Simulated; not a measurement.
**CH₄Cl₃HfN: one molecule under many settings**

How do the results and run time of CH₄Cl₃HfN respond when the settings are drawn wide?

The runs use an electronic-structure code, Gaussian basis; the settings change from run to run.

## Step 1: The relaxed structure

The structure was relaxed beforehand with PBE0-D4 in a triple-zeta def2 set. Hf takes a core potential in def2 sets; no spin-orbit term is included.

10 atoms, charge 0, spin multiplicity 1.

Atoms are counted from 1 here; the program's logs count them from 0.

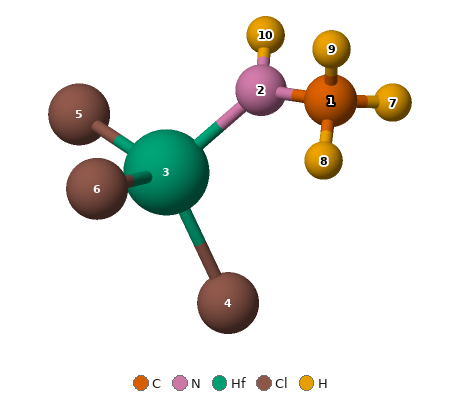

The geometry (carbon orange, nitrogen pink, hafnium teal, chlorine brown, hydrogen amber); atoms are numbered from 1 in the order of the file.

## Step 2: BHLYP/def2-mTZVPP

This run has charge -1, multiplicity 2, restricted open-shell orbitals, a point charge of 2.00 e beside it, high accuracy.

in.yaml reads:

```yaml
crystal:
  periodic: [false, false, false]
  atoms:
    - {symbol: C, position_ang: [0.279250, -1.215122, 0.913818]}
    - {symbol: N, position_ang: [0.659298, -0.294639, -0.143213]}
    - {symbol: Hf, position_ang: [-0.445020, 1.215627, -0.812167]}
    - {symbol: Cl, position_ang: [-2.474048, 0.307167, -1.559837]}
    - {symbol: Cl, position_ang: [0.792253, 2.249906, -2.504888]}
    - {symbol: Cl, position_ang: [-0.876950, 2.617165, 1.018330]}
    - {symbol: H, position_ang: [0.229200, -2.247379, 0.553483]}
    - {symbol: H, position_ang: [-0.712384, -0.959761, 1.298303]}
    - {symbol: H, position_ang: [0.973688, -1.170842, 1.758690]}
    - {symbol: H, position_ang: [1.574703, -0.502131, -0.522509]}
basis:
  gaussian: {orbitals: def2-mTZVPP, point_charges: [{charge: 2.00, position_ang: [5.334, 0.302, -0.332]}]}
total_charge: -1
magnetization: {spin_polarized: false, initial_magnetization: 1}
hamiltonian: {xc: {name: BHLYP}}
accuracy: high
```

Started as:

```
$ dft run in.yaml --threads 4 --pin off --events-out ev --progress --plain --max-ram 11315MiB
```

The log of the run:

```text
Functional definition: BHLYP
  name "BHLYP"
  cite "Becke, J. Chem. Phys. 98, 1372 (1993) doi:10.1063/1.464304"
  cite "Becke, Phys. Rev. A 38, 3098 (1988) doi:10.1103/PhysRevA.38.3098"
  cite "Lee, Yang & Parr, Phys. Rev. B 37, 785 (1988) doi:10.1103/PhysRevB.37.785"
  parameter a = 0.5
  exchange = (1 - a)*b88_x + a*exact_x
  correlation = lyp_c
3579 factors; integrals over basis functions are off by at most 9.1e-8 eV
mean field evaluation 1: about -41470.4237 eV, gradient 4.8e1 eV
mean field evaluation 2: about -41470.4998 eV, gradient 4.8e1 eV
mean field evaluation 4: about -41475.7561 eV, gradient 1.2e1 eV
mean field evaluation 8: about -41476.2481 eV, gradient 1.9e0 eV
mean field evaluation 16: about -41476.2884 eV, gradient 1.1e0 eV
mean field evaluation 32: about -41306.3484 eV, gradient 1.0e3 eV
mean field evaluation 64: about -41298.6337 eV, gradient 1.0e3 eV
mean field evaluation 96: about -41471.9263 eV, gradient 4.4e1 eV
mean field -41476.43654828 eV, -1524.2309294108 hartree, gradient 1.9e-8 eV, S^2 0.750000; 8 other end points of the search recorded, 0 dependent functions left out
reference -41476.43658232 eV, -1524.2309306617 hartree; 41, 40 occupied and 139, 140 virtual orbitals, 3579 factors
Total energy: -41476.43658232 eV, -1524.2309306617 hartree
```

Run time: 60 s. Hardware: 4 threads of Intel Xeon Platinum 8259CL at 2.50GHz, shared host; peak memory 1.4 GiB.

## Step 3: wB97/def2-TZVPP

Options: unrestricted orbitals.

Changes to in.yaml since step 2:

```diff
@@ -14,6 +14,5 @@
 basis:
-  gaussian: {orbitals: def2-mTZVPP, point_charges: [{charge: 2.00, position_ang: [5.334, 0.302, -0.332]}]}
-total_charge: -1
-magnetization: {spin_polarized: false, initial_magnetization: 1}
-hamiltonian: {xc: {name: BHLYP}}
-accuracy: high
+  gaussian: {orbitals: def2-TZVPP}
+magnetization: {spin_polarized: true, initial_magnetization: 0}
+hamiltonian: {xc: {name: wB97}}
+output: {forces: true}
```

Same command.

The log of the run (excerpt; [...] marks lines left out):

```text
Functional definition: wB97
  name "wB97"
  cite "Chai & Head-Gordon, J. Chem. Phys. 128, 084106 (2008) doi:10.1063/1.2834918"
  cite "Becke, J. Chem. Phys. 107, 8554 (1997) doi:10.1063/1.475007"
[...]
  # The coefficients of nought are those of the uniform gas.
[...]
      + integral(e_c_pw_opposite_spin*poly(b97_u_opposite, 1, cos1, cos2, cos3, cos4))
1811 factors; their error is unknown
475 factors; integrals over basis functions are off by at most 2.3e-5 eV
[...]
mean field -41476.75304544 eV, -1524.2425604669 hartree, gradient 8.4e-5 eV, S^2 0.000000; 0 other end points of the search recorded, 0 dependent functions left out
[...]
reference -41476.75303347 eV, -1524.2425600270 hartree; 40, 40 occupied and 260, 260 virtual orbitals, 1811 factors
Total energy: -41476.75303347 eV, -1524.2425600270 hartree
Atom 0 at     0.279250    -1.215122     0.913818 Å, force    -0.017650    -0.188072     0.181191 eV/Å
Atom 1 at     0.659298    -0.294639    -0.143213 Å, force     0.166759     0.135856    -0.224966 eV/Å
Atom 2 at    -0.445020     1.215627    -0.812167 Å, force    -0.013720    -0.026733     0.033891 eV/Å
Atom 3 at    -2.474048     0.307167    -1.559837 Å, force    -0.040931     0.001135    -0.023868 eV/Å
Atom 4 at     0.792253     2.249906    -2.504888 Å, force     0.011690     0.009330    -0.015544 eV/Å
Atom 5 at    -0.876950     2.617165     1.018330 Å, force    -0.013675     0.040282     0.019618 eV/Å
Atom 6 at     0.229200    -2.247379     0.553483 Å, force    -0.002593     0.019657     0.011374 eV/Å
Atom 7 at    -0.712384    -0.959761     1.298303 Å, force    -0.037139     0.010220     0.013673 eV/Å
Atom 8 at     0.973688    -1.170842     1.758690 Å, force    -0.019154    -0.002546    -0.015155 eV/Å
Atom 9 at     1.574703    -0.502131    -0.522509 Å, force    -0.033587     0.000871     0.019785 eV/Å
Dipole moment:     0.382954    -0.466544     0.180239 e Å
```

Wall time 23 s (4 threads of Intel Xeon Platinum 8259CL at 2.50GHz, shared host); peak memory 1.1 GiB.

Largest force 0.311 eV/Å, dipole 3.03 D, ⟨S²⟩ 0.000.

## Step 4: B97/def2-TZVPP

Options: charge -1, multiplicity 2, atoms shaken by 0.15 Å.

in.yaml reads:

```yaml
crystal:
  periodic: [false, false, false]
  atoms:
    - {symbol: C, position_ang: [0.140366, -1.437591, 1.164982]}
    - {symbol: N, position_ang: [0.622542, -0.036066, -0.327683]}
    - {symbol: Hf, position_ang: [-0.545841, 1.259974, -0.641213]}
    - {symbol: Cl, position_ang: [-2.573910, 0.249573, -1.489690]}
    - {symbol: Cl, position_ang: [0.988698, 2.404196, -2.556992]}
    - {symbol: Cl, position_ang: [-0.823308, 2.419953, 0.872909]}
    - {symbol: H, position_ang: [0.177833, -2.203519, 0.570958]}
    - {symbol: H, position_ang: [-0.613468, -0.901017, 1.220101]}
    - {symbol: H, position_ang: [1.058638, -1.144201, 1.828648]}
    - {symbol: H, position_ang: [1.722249, -0.820258, -0.167219]}
basis:
  gaussian: {orbitals: def2-TZVPP}
total_charge: -1
magnetization: {spin_polarized: true, initial_magnetization: 1}
hamiltonian: {xc: {name: B97}}
```

Same command.

The log of the run (excerpt; [...] marks lines left out):

```text
Functional definition: B97
  name "B97"
  cite "Becke, J. Chem. Phys. 107, 8554 (1997) doi:10.1063/1.475007"
[...]
      + integral(e_c_pw_opposite_spin*poly(b97_u_opposite, cos0, cos1, cos2))
1868 factors; their error is unknown
[...]
mean field -41464.24621777 eV, -1523.7829430274 hartree, gradient 5.7e-5 eV, S^2 0.756492; 2 other end points of the search recorded, 0 dependent functions left out
reference -41464.24625030 eV, -1523.7829442231 hartree; 41, 40 occupied and 259, 260 virtual orbitals, 1868 factors
Total energy: -41464.24625030 eV, -1523.7829442231 hartree
```

Run time: 33 s. Hardware: 4 threads of Intel Xeon Platinum 8259CL at 2.50GHz, shared host; peak memory 1.7 GiB.

⟨S²⟩ 0.756.

## Step 5: PBE0/x2c-TZVPPall

Options: atoms shaken by 0.08 Å, a grid of angular degree 47.

in.yaml reads:

```yaml
crystal:
  periodic: [false, false, false]
  atoms:
    - {symbol: C, position_ang: [0.267808, -1.143559, 0.844138]}
    - {symbol: N, position_ang: [0.752102, -0.342136, -0.134063]}
    - {symbol: Hf, position_ang: [-0.578190, 1.310816, -0.726818]}
    - {symbol: Cl, position_ang: [-2.249076, 0.362159, -1.382578]}
    - {symbol: Cl, position_ang: [0.719403, 2.237711, -2.530916]}
    - {symbol: Cl, position_ang: [-0.936673, 2.615484, 1.024740]}
    - {symbol: H, position_ang: [0.308494, -2.159875, 0.419849]}
    - {symbol: H, position_ang: [-0.684937, -0.915070, 1.307085]}
    - {symbol: H, position_ang: [0.967335, -1.054348, 1.821838]}
    - {symbol: H, position_ang: [1.733304, -0.518513, -0.493600]}
basis:
  gaussian: {orbitals: x2c-TZVPPall, final_grid: {core_spheres: 20, valence_spheres: 16, degree: 47}}
hamiltonian: {xc: {name: PBE0}}
output: {forces: true}
```

Same command.

The log of the run (excerpt; [...] marks lines left out):

```text
Functional definition: PBE0
  name "PBE0"
  cite "Adamo & Barone, J. Chem. Phys. 110, 6158 (1999) doi:10.1063/1.478522"
  cite "Perdew, Burke & Ernzerhof, Phys. Rev. Lett. 77, 3865 (1996) doi:10.1103/PhysRevLett.77.3865"
  parent pbe
[...]
2452 factors; their error is unknown
[...]
mean field -450620.77440840 eV, -16560.0080177776 hartree, gradient 3.9e-5 eV, S^2 0.000000; 0 other end points of the search recorded, 0 dependent functions left out
[...]
reference -450620.77446025 eV, -16560.0080196830 hartree; 70, 70 occupied and 271, 271 virtual orbitals, 2452 factors
Total energy: -450620.77446025 eV, -16560.0080196830 hartree
Relativity: scalar
Atom 0 at     0.267808    -1.143559     0.844138 Å, force     2.261059    -2.367649     3.638476 eV/Å
Atom 1 at     0.752102    -0.342136    -0.134063 Å, force     0.057427     5.223719    -3.784882 eV/Å
Atom 2 at    -0.578190     1.310816    -0.726818 Å, force    10.530763     0.419877     0.572784 eV/Å
Atom 3 at    -2.249076     0.362159    -1.382578 Å, force    -7.168325    -3.820101    -2.672242 eV/Å
Atom 4 at     0.719403     2.237711    -2.530916 Å, force    -0.715604    -0.191866     0.698141 eV/Å
Atom 5 at    -0.936673     2.615484     1.024740 Å, force    -0.551195     1.410101     1.863527 eV/Å
Atom 6 at     0.308494    -2.159875     0.419849 Å, force    -0.515938    -0.388723     1.089416 eV/Å
Atom 7 at    -0.684937    -0.915070     1.307085 Å, force    -0.652504     0.220700    -0.559564 eV/Å
Atom 8 at     0.967335    -1.054348     1.821838 Å, force    -1.228903    -0.751820    -1.663526 eV/Å
Atom 9 at     1.733304    -0.518513    -0.493600 Å, force    -2.016780     0.245763     0.817870 eV/Å
Dipole moment:    -0.192909    -0.259070     0.139885 e Å
```

Wall time 27 s (4 threads of Intel Xeon Platinum 8259CL at 2.50GHz, shared host); peak memory 2.2 GiB.

Largest force 10.555 eV/Å, dipole 1.69 D.

## Step 6: rPW86-PBE/x2c-TZVPPall

This run has multiplicity 3, coordinates scaled by 0.92, a grid of angular degree 11, the search for lower states set to off.

in.yaml reads:

```yaml
crystal:
  periodic: [false, false, false]
  atoms:
    - {symbol: C, position_ang: [0.256910, -1.117913, 0.840713]}
    - {symbol: N, position_ang: [0.606554, -0.271068, -0.131756]}
    - {symbol: Hf, position_ang: [-0.409419, 1.118377, -0.747194]}
    - {symbol: Cl, position_ang: [-2.276124, 0.282594, -1.435050]}
    - {symbol: Cl, position_ang: [0.728873, 2.069913, -2.304497]}
    - {symbol: Cl, position_ang: [-0.806794, 2.407792, 0.936864]}
    - {symbol: H, position_ang: [0.210864, -2.067588, 0.509205]}
    - {symbol: H, position_ang: [-0.655393, -0.882980, 1.194439]}
    - {symbol: H, position_ang: [0.895793, -1.077175, 1.617995]}
    - {symbol: H, position_ang: [1.448727, -0.461961, -0.480708]}
basis:
  gaussian: {orbitals: x2c-TZVPPall, final_grid: {core_spheres: 5, valence_spheres: 4, degree: 11}}
magnetization: {spin_polarized: true, initial_magnetization: 2}
hamiltonian: {xc: {name: rPW86-PBE}}
scf: {lower_state_search: off}
```

Same command.

The log of the run (excerpt; [...] marks lines left out):

```text
Functional definition: rPW86-PBE
  name "rPW86-PBE"
  cite "Murray, Lee & Langreth, J. Chem. Theory Comput. 5, 2754 (2009) doi:10.1021/ct900365q"
  cite "Perdew, Burke & Ernzerhof, Phys. Rev. Lett. 77, 3865 (1996) doi:10.1103/PhysRevLett.77.3865"
  parent pbe
[...]
2257 factors; their error is unknown
[...]
mean field -450754.91580789 eV, -16564.9376232843 hartree, gradient 6.0e-6 eV, S^2 2.003163; 0 other end points of the search recorded, 0 dependent functions left out
reference -450754.91598518 eV, -16564.9376297998 hartree; 71, 69 occupied and 270, 272 virtual orbitals, 2257 factors
Total energy: -450754.91598518 eV, -16564.9376297998 hartree
Relativity: scalar
Checks for a lower state left out: stability, starts, cluster_reference, orbital_swaps, neighbouring_geometries, increment
```

Wall time 9.5 s (4 threads of Intel Xeon Platinum 8259CL at 2.50GHz, shared host); peak memory 0.91 GiB.

⟨S²⟩ 2.003.

[end of part 1 of 2]
